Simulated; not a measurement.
# Magnons of MnTlCl₃

MnTlCl₃ (space group Pm3̄m, No. 221); a = 5.069 Å. Magnons computed with PBEsol with a Hubbard term (U − J = 4.0 eV on Mn, a chosen value on which the result depends), from exchange couplings between the atomic moments.

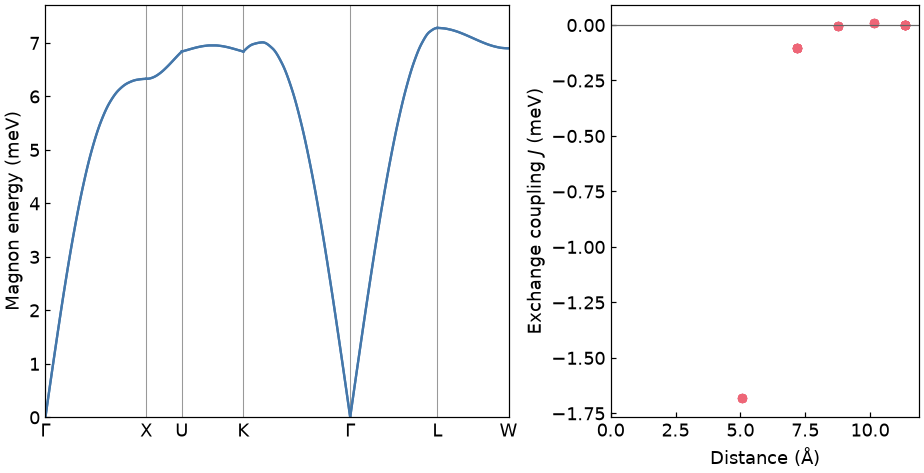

The order computed is antiferromagnetic, with moments of 4.45 μB on Mn. It is the lowest of the few orders that were tried for this material, which needn't be the order found in nature. Two branches, one for each magnetic atom of the cell and coinciding, reach up to 7.3 meV, at L. From Γ towards X the energy starts out roughly in proportion to the wavevector, as it should in an antiferromagnet. The right-hand panel shows the strongest couplings. The largest, −1.7 meV between Mn atoms 5.07 Å apart, favours antiparallel moments. Energies are minus the sum of J e·e′ over all pairs, each counted twice, with unit vectors e. The energy of a magnon is set by couplings divided by the moment that turns. Here that is 4.9 μB an atom, more than the 4.4 μB inside the region counted as the atom: part of the spin density lies outside it. The path runs in the Brillouin zone of the magnetic cell, which is smaller than that of the crystal. The calculation knows no magnetic anisotropy, which would open a small gap at Γ.

Whether MnTlCl₃ takes this structure at room conditions isn't tested here.

Cost of the run (SCF, exchange couplings and bands, from a saved state, PBEsol+U, spin-polarised, MnTlCl3, 10 atoms, k-mesh 3×6×6, cutoff 420 eV): 2.5 min of wall time on 4 threads of Arm Neoverse V1, shared host. The earlier runs whose files it reads are not counted.
